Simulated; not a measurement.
# GaP2H (triplet): wB97M-V, B2PLYP, RPA-PBE over vertical spin and charge gaps and displaced geometries, cc-pVDZ

Aim: run GaP2H (triplet) with these functionals over vertical spin and charge gaps and displaced geometries, and hold them against the top wave-function level at the same points.

Computed with an electronic-structure code, Gaussian basis. Level: cc-pVDZ, all electrons in the functionals, frozen cores in the correlation of double hybrids and RPA.

Plan: wB97M-V, B2PLYP, RPA-PBE, at charge 0, triplet; charge 0, singlet; charge 0, quintet; charge 1, doublet; charge 1, quartet; displaced geometry v1; displaced geometry v2.

22 further runs of the same task are left out: 6 for a known fault of the program, 4 that didn't finish, 12 set aside as unsound or not needed.

## Step 1: What is computed

The geometry is a PBE0/def2-TZVP stationary point (not a proven minimum). No spin-orbit coupling is included. The filled d shell of Ga may be among the frozen orbitals whatever the setting's name suggests; the logs give the count.

4 atoms, charge 0, spin multiplicity 3.

Atoms are counted from 1 here; the program's logs count them from 0.

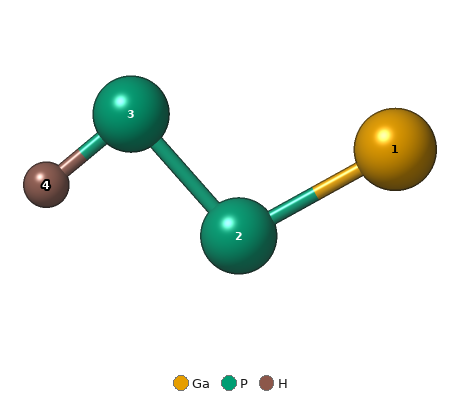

The geometry (gallium amber, phosphorus teal, hydrogen brown); atoms are numbered from 1 in the order of the file.

No dispersion term is added; wB97M-V holds VV10 nonlocal correlation.

The geometry shown and the zero of energy belong to the point charge 0, triplet. The yardstick, RCCSDT(Q), and other wave-function levels (R restricted, U unrestricted, valence and pair active spaces) come from earlier runs.

## Step 2: wB97M-V, charge 0, triplet

The input, in.yaml:

```yaml
crystal:
  periodic: [false, false, false]
  atoms:
    - {symbol: Ga, position_ang: [0.000000, -0.177541, 1.298000]}
    - {symbol: P, position_ang: [0.000000, 0.970946, -0.705002]}
    - {symbol: P, position_ang: [0.000000, -0.582598, -2.112914]}
    - {symbol: H, position_ang: [0.000000, 0.347362, -3.193620]}
basis:
  gaussian: {orbitals: cc-pVDZ}
magnetization: {spin_polarized: true, initial_magnetization: 2}
hamiltonian: {xc: {name: wB97M-V}}
output: {forces: true, orbitals: {seedname: orbitals}}
```

Command:

```sh
> dft run in.yaml --threads 1 --pin off --events-out ev --progress --plain --max-ram 2393MiB
```

Output, shortened:

```text
Functional definition: wB97M-V
  name "wB97M-V"
  cite "Mardirossian & Head-Gordon, J. Chem. Phys. 144, 214110 (2016) doi:10.1063/1.4952647"
  cite "Becke, J. Chem. Phys. 107, 8554 (1997) doi:10.1063/1.475007"
  cite "Vydrov & Van Voorhis, J. Chem. Phys. 133, 244103 (2010) doi:10.1063/1.3521275"
  # Of w^i u^j: cxij and so on, Table III.
[...]
  gx(w, u) = 1 - cx + cx01*u + cx10*w
  gss(w, u) = css00 + css04*u^4 + css10*w + css20*w^2 + css43*w^4*u^3
  gos(w, u) = cos00 + cos10*w + (cos20 + cos21*u)*w^2 + (cos60 + cos61*u)*w^6
[...]
      + integral(e_c_pw_mod_opposite_spin*gos(b97_w_opposite, b97_u_opposite)) + vv10(b, c)
753 factors; integrals over basis functions are off by at most 1.2e-3 eV
205 factors; integrals over basis functions are off by at most 7.8e-6 eV
[...]
mean field -70965.46697596 eV, -2607.9328092455 hartree, gradient 6.3e-5 eV, S^2 2.013413; 4 other end points of the search recorded, 0 dependent functions left out
[...]
reference -70965.46701218 eV, -2607.9328105765 hartree; 32, 30 occupied and 36, 38 virtual orbitals, 753 factors
Total energy: -70965.46701218 eV, -2607.9328105765 hartree
Atom 0 at     0.000000    -0.177541     1.298000 Å, force    -0.000000    -0.079145     0.098804 eV/Å
Atom 1 at     0.000000     0.970946    -0.705002 Å, force     0.000000     0.418024     0.165576 eV/Å
Atom 2 at     0.000000    -0.582598    -2.112914 Å, force    -0.000000    -0.481008    -0.122141 eV/Å
Atom 3 at     0.000000     0.347362    -3.193620 Å, force    -0.000000     0.142129    -0.142239 eV/Å
Dipole moment:    -0.000000     0.000084     0.510763 e Å
```

Wall time 28 s (1 thread of Arm Neoverse V2, shared host); peak memory 0.33 GiB.

From the report: ⟨S²⟩ of the determinant 2.013 (pure triplet: 2.00).

## Step 3: wB97M-V, charge 0, singlet

Edit in.yaml of step 2 so:

```diff
@@ -9,3 +9,3 @@
   gaussian: {orbitals: cc-pVDZ}
-magnetization: {spin_polarized: true, initial_magnetization: 2}
+magnetization: {spin_polarized: true, initial_magnetization: 0}
 hamiltonian: {xc: {name: wB97M-V}}
```

The command is unchanged.

Output, shortened:

```text
Functional definition: wB97M-V
  name "wB97M-V"
  cite "Mardirossian & Head-Gordon, J. Chem. Phys. 144, 214110 (2016) doi:10.1063/1.4952647"
  cite "Becke, J. Chem. Phys. 107, 8554 (1997) doi:10.1063/1.475007"
  cite "Vydrov & Van Voorhis, J. Chem. Phys. 133, 244103 (2010) doi:10.1063/1.3521275"
  # Of w^i u^j: cxij and so on, Table III.
[...]
  gx(w, u) = 1 - cx + cx01*u + cx10*w
  gss(w, u) = css00 + css04*u^4 + css10*w + css20*w^2 + css43*w^4*u^3
  gos(w, u) = cos00 + cos10*w + (cos20 + cos21*u)*w^2 + (cos60 + cos61*u)*w^6
[...]
      + integral(e_c_pw_mod_opposite_spin*gos(b97_w_opposite, b97_u_opposite)) + vv10(b, c)
753 factors; integrals over basis functions are off by at most 1.2e-3 eV
205 factors; integrals over basis functions are off by at most 7.8e-6 eV
[...]
mean field -70966.28157835 eV, -2607.9627453311 hartree, gradient 2.9e-5 eV, S^2 0.000000; 3 other end points of the search recorded, 0 dependent functions left out
[...]
reference -70966.28161464 eV, -2607.9627466648 hartree; 31, 31 occupied and 37, 37 virtual orbitals, 753 factors
Total energy: -70966.28161464 eV, -2607.9627466648 hartree
Atom 0 at     0.000000    -0.177541     1.298000 Å, force     0.000000    -0.884527     1.064046 eV/Å
Atom 1 at     0.000000     0.970946    -0.705002 Å, force     0.000000     0.044385    -1.934123 eV/Å
Atom 2 at     0.000000    -0.582598    -2.112914 Å, force    -0.000000     0.897018     1.213485 eV/Å
Atom 3 at     0.000000     0.347362    -3.193620 Å, force    -0.000000    -0.056876    -0.343408 eV/Å
Dipole moment:    -0.000000    -0.040691     0.038665 e Å
```

Wall time 26 s (1 thread of Arm Neoverse V2, shared host); peak memory 0.33 GiB.

From the report: ⟨S²⟩ of the determinant 0.000 (pure singlet: 0.00).

From charge 0, triplet: -18.8 kcal/mol.

## Step 4: wB97M-V, charge 0, quintet

Edit in.yaml of step 3 so:

```diff
@@ -9,3 +9,3 @@
   gaussian: {orbitals: cc-pVDZ}
-magnetization: {spin_polarized: true, initial_magnetization: 0}
+magnetization: {spin_polarized: true, initial_magnetization: 4}
 hamiltonian: {xc: {name: wB97M-V}}
```

The command is unchanged.

Output, shortened:

```text
Functional definition: wB97M-V
  name "wB97M-V"
  cite "Mardirossian & Head-Gordon, J. Chem. Phys. 144, 214110 (2016) doi:10.1063/1.4952647"
  cite "Becke, J. Chem. Phys. 107, 8554 (1997) doi:10.1063/1.475007"
  cite "Vydrov & Van Voorhis, J. Chem. Phys. 133, 244103 (2010) doi:10.1063/1.3521275"
  # Of w^i u^j: cxij and so on, Table III.
[...]
  gx(w, u) = 1 - cx + cx01*u + cx10*w
  gss(w, u) = css00 + css04*u^4 + css10*w + css20*w^2 + css43*w^4*u^3
  gos(w, u) = cos00 + cos10*w + (cos20 + cos21*u)*w^2 + (cos60 + cos61*u)*w^6
[...]
      + integral(e_c_pw_mod_opposite_spin*gos(b97_w_opposite, b97_u_opposite)) + vv10(b, c)
753 factors; integrals over basis functions are off by at most 1.2e-3 eV
205 factors; integrals over basis functions are off by at most 7.8e-6 eV
[...]
mean field -70962.49488040 eV, -2607.8235867482 hartree, gradient 4.3e-6 eV, S^2 6.010294; 3 other end points of the search recorded, 0 dependent functions left out
[...]
reference -70962.49491522 eV, -2607.8235880277 hartree; 33, 29 occupied and 35, 39 virtual orbitals, 753 factors
Total energy: -70962.49491522 eV, -2607.8235880277 hartree
Atom 0 at     0.000000    -0.177541     1.298000 Å, force    -0.000000    -0.484090     0.990861 eV/Å
Atom 1 at     0.000000     0.970946    -0.705002 Å, force     0.000000     2.898933     1.424697 eV/Å
Atom 2 at     0.000000    -0.582598    -2.112914 Å, force    -0.000000    -2.551347    -2.058606 eV/Å
Atom 3 at     0.000000     0.347362    -3.193620 Å, force    -0.000000     0.136504    -0.356952 eV/Å
Dipole moment:    -0.000000     0.079468    -0.218861 e Å
```

Wall time 62 s (1 thread of Arm Neoverse V2, shared host); peak memory 0.36 GiB.

From the report: ⟨S²⟩ of the determinant 6.010 (pure quintet: 6.00).

From charge 0, triplet: +68.5 kcal/mol.

## Step 5: wB97M-V, charge 1, doublet

Edit in.yaml of step 4 so:

```diff
@@ -9,4 +9,5 @@
   gaussian: {orbitals: cc-pVDZ}
-magnetization: {spin_polarized: true, initial_magnetization: 4}
+total_charge: 1
+magnetization: {spin_polarized: true, initial_magnetization: 1}
 hamiltonian: {xc: {name: wB97M-V}}
-output: {forces: true, orbitals: {seedname: orbitals}}
+output: {orbitals: {seedname: orbitals}}
```

Same command.

Output, shortened:

```text
Functional definition: wB97M-V
  name "wB97M-V"
  cite "Mardirossian & Head-Gordon, J. Chem. Phys. 144, 214110 (2016) doi:10.1063/1.4952647"
  cite "Becke, J. Chem. Phys. 107, 8554 (1997) doi:10.1063/1.475007"
  cite "Vydrov & Van Voorhis, J. Chem. Phys. 133, 244103 (2010) doi:10.1063/1.3521275"
  # Of w^i u^j: cxij and so on, Table III.
[...]
  gx(w, u) = 1 - cx + cx01*u + cx10*w
  gss(w, u) = css00 + css04*u^4 + css10*w + css20*w^2 + css43*w^4*u^3
  gos(w, u) = cos00 + cos10*w + (cos20 + cos21*u)*w^2 + (cos60 + cos61*u)*w^6
[...]
      + integral(e_c_pw_mod_opposite_spin*gos(b97_w_opposite, b97_u_opposite)) + vv10(b, c)
753 factors; integrals over basis functions are off by at most 1.2e-3 eV
205 factors; integrals over basis functions are off by at most 7.8e-6 eV
[...]
mean field -70958.82404075 eV, -2607.6886858790 hartree, gradient 5.7e-5 eV, S^2 0.773434; 2 other end points of the search recorded, 0 dependent functions left out
reference -70958.82407874 eV, -2607.6886872754 hartree; 31, 30 occupied and 37, 38 virtual orbitals, 753 factors
Total energy: -70958.82407874 eV, -2607.6886872754 hartree
```

It took 25 s on 1 thread of Arm Neoverse V2, shared host; peak memory 0.33 GiB.

From the report: ⟨S²⟩ of the determinant 0.773 (pure doublet: 0.75).

From charge 0, triplet: +153.2 kcal/mol.

## Step 6: wB97M-V, charge 1, quartet

Edit in.yaml of step 5 so:

```diff
@@ -10,3 +10,3 @@
 total_charge: 1
-magnetization: {spin_polarized: true, initial_magnetization: 1}
+magnetization: {spin_polarized: true, initial_magnetization: 3}
 hamiltonian: {xc: {name: wB97M-V}}
```

The command is unchanged.

Output, shortened:

```text
Functional definition: wB97M-V
  name "wB97M-V"
  cite "Mardirossian & Head-Gordon, J. Chem. Phys. 144, 214110 (2016) doi:10.1063/1.4952647"
  cite "Becke, J. Chem. Phys. 107, 8554 (1997) doi:10.1063/1.475007"
  cite "Vydrov & Van Voorhis, J. Chem. Phys. 133, 244103 (2010) doi:10.1063/1.3521275"
  # Of w^i u^j: cxij and so on, Table III.
[...]
  gx(w, u) = 1 - cx + cx01*u + cx10*w
  gss(w, u) = css00 + css04*u^4 + css10*w + css20*w^2 + css43*w^4*u^3
  gos(w, u) = cos00 + cos10*w + (cos20 + cos21*u)*w^2 + (cos60 + cos61*u)*w^6
[...]
      + integral(e_c_pw_mod_opposite_spin*gos(b97_w_opposite, b97_u_opposite)) + vv10(b, c)
753 factors; integrals over basis functions are off by at most 1.2e-3 eV
205 factors; integrals over basis functions are off by at most 7.8e-6 eV
[...]
mean field -70956.90528769 eV, -2607.6181730048 hartree, gradient 5.5e-6 eV, S^2 3.762855; 2 other end points of the search recorded, 0 dependent functions left out
reference -70956.90532533 eV, -2607.6181743881 hartree; 32, 29 occupied and 36, 39 virtual orbitals, 753 factors
Total energy: -70956.90532533 eV, -2607.6181743881 hartree
```

It took 46 s on 1 thread of Arm Neoverse V2, shared host; peak memory 0.35 GiB.

From the report: ⟨S²⟩ of the determinant 3.763 (pure quartet: 3.75).

From charge 0, triplet: +197.4 kcal/mol.

## Step 7: wB97M-V, displaced geometry v1

The input, in.yaml:

```yaml
crystal:
  periodic: [false, false, false]
  atoms:
    - {symbol: Ga, position_ang: [-0.010385, -0.183701, 1.313337]}
    - {symbol: P, position_ang: [-0.011219, 0.948644, -0.700818]}
    - {symbol: P, position_ang: [0.036745, -0.545590, -2.151343]}
    - {symbol: H, position_ang: [-0.066031, 0.321555, -3.202247]}
basis:
  gaussian: {orbitals: cc-pVDZ}
magnetization: {spin_polarized: true, initial_magnetization: 2}
hamiltonian: {xc: {name: wB97M-V}}
output: {forces: true, orbitals: {seedname: orbitals}}
```

Same command.

Output, shortened:

```text
Functional definition: wB97M-V
  name "wB97M-V"
  cite "Mardirossian & Head-Gordon, J. Chem. Phys. 144, 214110 (2016) doi:10.1063/1.4952647"
  cite "Becke, J. Chem. Phys. 107, 8554 (1997) doi:10.1063/1.475007"
  cite "Vydrov & Van Voorhis, J. Chem. Phys. 133, 244103 (2010) doi:10.1063/1.3521275"
  # Of w^i u^j: cxij and so on, Table III.
[...]
  gx(w, u) = 1 - cx + cx01*u + cx10*w
  gss(w, u) = css00 + css04*u^4 + css10*w + css20*w^2 + css43*w^4*u^3
  gos(w, u) = cos00 + cos10*w + (cos20 + cos21*u)*w^2 + (cos60 + cos61*u)*w^6
[...]
      + integral(e_c_pw_mod_opposite_spin*gos(b97_w_opposite, b97_u_opposite)) + vv10(b, c)
753 factors; integrals over basis functions are off by at most 1.1e-3 eV
205 factors; integrals over basis functions are off by at most 7.9e-6 eV
[...]
mean field -70965.40159587 eV, -2607.9304065714 hartree, gradient 4.9e-6 eV, S^2 2.014062; 4 other end points of the search recorded, 0 dependent functions left out
[...]
reference -70965.40163206 eV, -2607.9304079014 hartree; 32, 30 occupied and 36, 38 virtual orbitals, 753 factors
Total energy: -70965.40163206 eV, -2607.9304079014 hartree
Atom 0 at    -0.010385    -0.183701     1.313337 Å, force     0.000407    -0.121342     0.143609 eV/Å
Atom 1 at    -0.011219     0.948644    -0.700818 Å, force    -0.018182     0.578235     0.148392 eV/Å
Atom 2 at     0.036745    -0.545590    -2.151343 Å, force     0.143442    -1.565873     0.885193 eV/Å
Atom 3 at    -0.066031     0.321555    -3.202247 Å, force    -0.125667     1.108980    -1.177194 eV/Å
Dipole moment:    -0.024810     0.013484     0.479106 e Å
```

Run time: 37 s. Hardware: 1 thread of Arm Neoverse V2, shared host; peak memory 0.33 GiB.

From the report: ⟨S²⟩ of the determinant 2.014 (pure triplet: 2.00).

From charge 0, triplet: +1.5 kcal/mol.

## Step 8: wB97M-V, displaced geometry v2

The input, in.yaml:

```yaml
crystal:
  periodic: [false, false, false]
  atoms:
    - {symbol: Ga, position_ang: [0.059132, -0.173279, 1.294332]}
    - {symbol: P, position_ang: [-0.105742, 0.983582, -0.697076]}
    - {symbol: P, position_ang: [-0.029122, -0.602386, -2.113168]}
    - {symbol: H, position_ang: [0.053987, 0.272304, -3.175660]}
basis:
  gaussian: {orbitals: cc-pVDZ}
magnetization: {spin_polarized: true, initial_magnetization: 2}
hamiltonian: {xc: {name: wB97M-V}}
output: {forces: true, orbitals: {seedname: orbitals}}
```

The command is unchanged.

Output, shortened:

```text
Functional definition: wB97M-V
  name "wB97M-V"
  cite "Mardirossian & Head-Gordon, J. Chem. Phys. 144, 214110 (2016) doi:10.1063/1.4952647"
  cite "Becke, J. Chem. Phys. 107, 8554 (1997) doi:10.1063/1.475007"
  cite "Vydrov & Van Voorhis, J. Chem. Phys. 133, 244103 (2010) doi:10.1063/1.3521275"
  # Of w^i u^j: cxij and so on, Table III.
[...]
  gx(w, u) = 1 - cx + cx01*u + cx10*w
  gss(w, u) = css00 + css04*u^4 + css10*w + css20*w^2 + css43*w^4*u^3
  gos(w, u) = cos00 + cos10*w + (cos20 + cos21*u)*w^2 + (cos60 + cos61*u)*w^6
[...]
      + integral(e_c_pw_mod_opposite_spin*gos(b97_w_opposite, b97_u_opposite)) + vv10(b, c)
753 factors; integrals over basis functions are off by at most 1.1e-3 eV
205 factors; integrals over basis functions are off by at most 7.7e-6 eV
[...]
mean field -70965.43955874 eV, -2607.9318016812 hartree, gradient 7.5e-6 eV, S^2 2.012843; 6 other end points of the search recorded, 0 dependent functions left out
[...]
reference -70965.43959496 eV, -2607.9318030120 hartree; 32, 30 occupied and 36, 38 virtual orbitals, 753 factors
Total energy: -70965.43959496 eV, -2607.9318030120 hartree
Atom 0 at     0.059132    -0.173279     1.294332 Å, force     0.014070    -0.083859     0.059676 eV/Å
Atom 1 at    -0.105742     0.983582    -0.697076 Å, force    -0.014554     0.105006    -0.156526 eV/Å
Atom 2 at    -0.029122    -0.602386    -2.113168 Å, force    -0.083947    -0.890532     1.055050 eV/Å
Atom 3 at     0.053987     0.272304    -3.175660 Å, force     0.084432     0.869385    -0.958200 eV/Å
Dipole moment:     0.054243     0.003705     0.507484 e Å
```

Run time: 39 s. Hardware: 1 thread of Arm Neoverse V2, shared host; peak memory 0.33 GiB.

From the report: ⟨S²⟩ of the determinant 2.013 (pure triplet: 2.00).

From charge 0, triplet: +0.6 kcal/mol.

## Step 9: B2PLYP, charge 0, triplet

The input, in.yaml:

```yaml
crystal:
  periodic: [false, false, false]
  atoms:
    - {symbol: Ga, position_ang: [0.000000, -0.177541, 1.298000]}
    - {symbol: P, position_ang: [0.000000, 0.970946, -0.705002]}
    - {symbol: P, position_ang: [0.000000, -0.582598, -2.112914]}
    - {symbol: H, position_ang: [0.000000, 0.347362, -3.193620]}
basis:
  gaussian: {orbitals: cc-pVDZ}
magnetization: {spin_polarized: true, initial_magnetization: 2}
hamiltonian: {xc: {name: B2PLYP}}
correlation: {electrons: outside_noble_gas}
```

The command is unchanged.

Output, shortened:

```text
Functional definition: B2PLYP
  name "B2PLYP"
  cite "Grimme, J. Chem. Phys. 124, 034108 (2006) doi:10.1063/1.2148954"
  cite "Becke, Phys. Rev. A 38, 3098 (1988) doi:10.1103/PhysRevA.38.3098"
  cite "Lee, Yang & Parr, Phys. Rev. B 37, 785 (1988) doi:10.1103/PhysRevB.37.785"
[...]
753 factors; integrals over basis functions are off by at most 1.2e-3 eV
[...]
mean field -70948.50534211 eV, -2607.3094806984 hartree, gradient 4.8e-6 eV, S^2 2.024634; 2 other end points of the search recorded, 0 dependent functions left out
24 core orbitals not correlated: weight in the atoms' cores, before any rotation towards them, 0.997 or more for the frozen orbitals, at most 0.002 for the correlated occupied ones
reference -70948.50547974 eV, -2607.3094857563 hartree; 8, 6 occupied and 36, 38 virtual orbitals, 753 factors
second order -9.03923277 eV of doubles, -0.00000000 eV of singles
Total energy: -70950.94607259 eV, -2607.3991758892 hartree
```

Wall time 6 s (1 thread of Arm Neoverse V2, shared host).

From the report: ⟨S²⟩ of the determinant 2.025 (pure triplet: 2.00).

## Step 10: B2PLYP, charge 0, singlet

Edit in.yaml of step 9 so:

```diff
@@ -9,3 +9,3 @@
   gaussian: {orbitals: cc-pVDZ}
-magnetization: {spin_polarized: true, initial_magnetization: 2}
+magnetization: {spin_polarized: true, initial_magnetization: 0}
 hamiltonian: {xc: {name: B2PLYP}}
```

The command is unchanged.

Output, shortened:

```text
Functional definition: B2PLYP
  name "B2PLYP"
  cite "Grimme, J. Chem. Phys. 124, 034108 (2006) doi:10.1063/1.2148954"
  cite "Becke, Phys. Rev. A 38, 3098 (1988) doi:10.1103/PhysRevA.38.3098"
  cite "Lee, Yang & Parr, Phys. Rev. B 37, 785 (1988) doi:10.1103/PhysRevB.37.785"
[...]
753 factors; integrals over basis functions are off by at most 1.2e-3 eV
[...]
mean field -70949.03560140 eV, -2607.3289673678 hartree, gradient 2.6e-6 eV, S^2 0.126367; 7 other end points of the search recorded, 0 dependent functions left out
24 core orbitals not correlated: weight in the atoms' cores, before any rotation towards them, 0.996 or more for the frozen orbitals, at most 0.002 for the correlated occupied ones
reference -70949.03573988 eV, -2607.3289724569 hartree; 7, 7 occupied and 37, 37 virtual orbitals, 753 factors
second order -9.49097487 eV of doubles, -0.00000000 eV of singles
Total energy: -70951.59830310 eV, -2607.4231449181 hartree
```

Wall time 19 s (1 thread of Arm Neoverse V2, shared host).

From the report: ⟨S²⟩ of the determinant 0.126 (pure singlet: 0.00).

From charge 0, triplet: -15.0 kcal/mol.

## Step 11: B2PLYP, charge 0, quintet

Edit in.yaml of step 10 so:

```diff
@@ -9,3 +9,3 @@
   gaussian: {orbitals: cc-pVDZ}
-magnetization: {spin_polarized: true, initial_magnetization: 0}
+magnetization: {spin_polarized: true, initial_magnetization: 4}
 hamiltonian: {xc: {name: B2PLYP}}
```

The command is unchanged.

Output, shortened:

```text
Functional definition: B2PLYP
  name "B2PLYP"
  cite "Grimme, J. Chem. Phys. 124, 034108 (2006) doi:10.1063/1.2148954"
  cite "Becke, Phys. Rev. A 38, 3098 (1988) doi:10.1103/PhysRevA.38.3098"
  cite "Lee, Yang & Parr, Phys. Rev. B 37, 785 (1988) doi:10.1103/PhysRevB.37.785"
[...]
753 factors; integrals over basis functions are off by at most 1.2e-3 eV
[...]
mean field -70945.91071131 eV, -2607.2141297752 hartree, gradient 2.8e-6 eV, S^2 6.021256; 5 other end points of the search recorded, 0 dependent functions left out
24 core orbitals not correlated: weight in the atoms' cores, before any rotation towards them, 0.994 or more for the frozen orbitals, at most 0.004 for the correlated occupied ones
reference -70945.91085208 eV, -2607.2141349483 hartree; 9, 5 occupied and 35, 39 virtual orbitals, 753 factors
second order -7.67153034 eV of doubles, -0.00000000 eV of singles
Total energy: -70947.98216527 eV, -2607.2902543042 hartree
```

Wall time 15 s (1 thread of Arm Neoverse V2, shared host).

From the report: ⟨S²⟩ of the determinant 6.021 (pure quintet: 6.00).

From charge 0, triplet: +68.3 kcal/mol.

## Step 12: B2PLYP, charge 1, doublet

Edit in.yaml of step 11 so:

```diff
@@ -9,3 +9,4 @@
   gaussian: {orbitals: cc-pVDZ}
-magnetization: {spin_polarized: true, initial_magnetization: 4}
+total_charge: 1
+magnetization: {spin_polarized: true, initial_magnetization: 1}
 hamiltonian: {xc: {name: B2PLYP}}
```

Launched as before.

Output, shortened:

```text
Functional definition: B2PLYP
  name "B2PLYP"
  cite "Grimme, J. Chem. Phys. 124, 034108 (2006) doi:10.1063/1.2148954"
  cite "Becke, Phys. Rev. A 38, 3098 (1988) doi:10.1103/PhysRevA.38.3098"
  cite "Lee, Yang & Parr, Phys. Rev. B 37, 785 (1988) doi:10.1103/PhysRevB.37.785"
[...]
753 factors; integrals over basis functions are off by at most 1.2e-3 eV
[...]
mean field -70941.95831768 eV, -2607.0688819884 hartree, gradient 4.4e-6 eV, S^2 0.937976; 4 other end points of the search recorded, 0 dependent functions left out
24 core orbitals not correlated: weight in the atoms' cores, before any rotation towards them, 0.995 or more for the frozen orbitals, at most 0.003 for the correlated occupied ones
reference -70941.95845797 eV, -2607.0688871439 hartree; 7, 6 occupied and 37, 38 virtual orbitals, 753 factors
second order -8.69740684 eV of doubles, -0.00000000 eV of singles
Total energy: -70944.30675782 eV, -2607.1551855715 hartree
```

Wall time 9 s (1 thread of Arm Neoverse V2, shared host).

From the report: ⟨S²⟩ of the determinant 0.938 (pure doublet: 0.75).

From charge 0, triplet: +153.1 kcal/mol.

[end of part 1 of 2]
